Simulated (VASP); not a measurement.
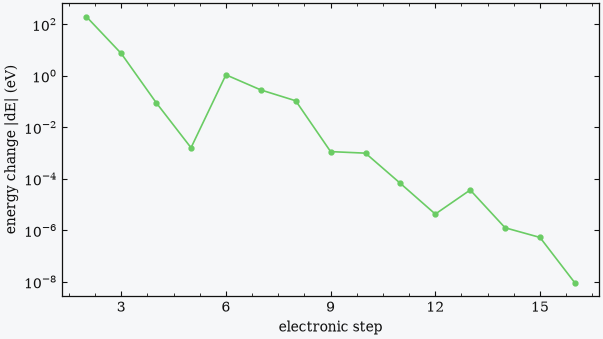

The plot shows the electronic steps of a calculation: energy change |dE|.

MoS2 (3 atoms in the cell), run with VASP.

INCAR
```
ENCUT = 520.000000
SIGMA = 0.020000
EDIFF = 1.00e-07
GGA = PE
IBRION = -1
ISIF = 2
ISMEAR = -1
NBANDS = 20
NELM = 120
NSW = 0
LASPH = .TRUE.
LCHARG = .FALSE.
LWAVE = .FALSE.
LREAL = .FALSE.
PREC = Normal
```

KPOINTS
```
KPOINTS created by Atomic Simulation Environment
0
Monkhorst-Pack
12 12 4
0 0 0
```

POSCAR
```
Mo S
 1.0000000000000000
     3.1709589632062558    0.0000000000000000    0.0000000000000000
    -1.5854794816031279    2.7461310164945827    0.0000000000000000
     0.0000000000000000    0.0000000000000000    6.7609815495000003
 Mo  S
   1   2
Cartesian
  0.0000000000000000 -0.0000000000000001  0.0000000000000000
 -0.0000000000000001  1.8307540109963885  1.5556130467440670
 -0.0000000000000001  1.8307540109963885  5.2053685027559347
```

> How did this run end?

It converged, after 16 steps. The energy change falls unevenly and jumps up by a factor of two or more twice on the way down, most sharply at step 6 (by about 3 orders of magnitude). The jump at step 6 comes where the charge density, held fixed for the first 5 steps, starts to be updated.

> What is the energy change at the start and at the end?

It starts near 200 and ends near 9 × 10⁻⁹ eV.

Timing: the VASP run behind this (3 atoms in its input) needed 50 s of wall time on one MPI rank of Intel Xeon Platinum 8488C. Launch command: `mpirun -np 1 vasp_std`. The host was shared with other jobs, which can slow a run.
